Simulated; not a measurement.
# Na on the Al site in Al₂O₃: how the atoms around it move

Na on the Al site in Al₂O₃, a crystal with space group R3̄c: neutral, in a supercell of 80 atoms. The atoms were relaxed with PBEsol.

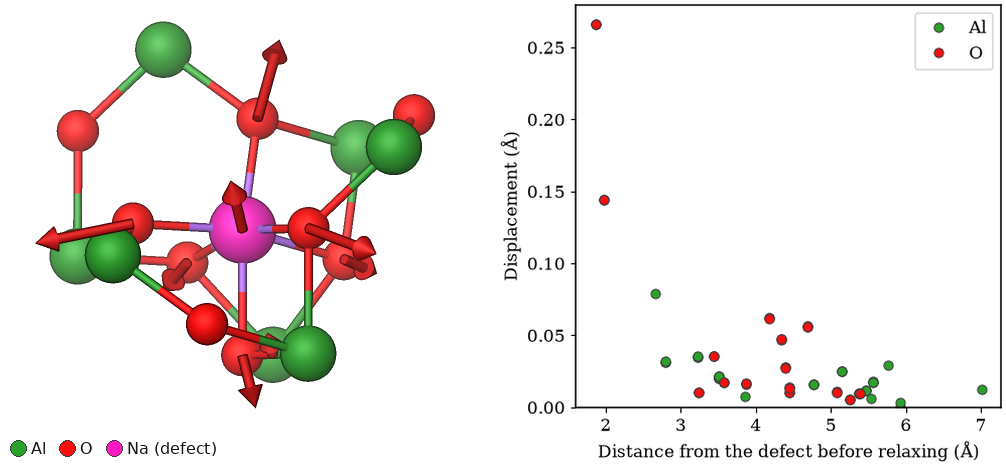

Left: the surroundings of the defect before relaxing, with arrows 6 times as long as the displacements. Right: how far each other atom moves.

The nearest neighbours of the Na atom are six O. Their distance from it grows from 1.92 to 2.14 Å on average. Na itself leaves the site's centre by 0.17 Å. The largest displacement of another atom is 0.27 Å; beyond 4.8 Å, half the shortest distance between a defect and its periodic image, no atom moves by more than 0.03 Å.

Cost of the run (relaxation of atoms, PBEsol, NaAl31O48, 80 atoms, k-mesh 1×1×1, cutoff 420 eV): 66 s of wall time on 4 threads of Arm Neoverse V2, shared host.
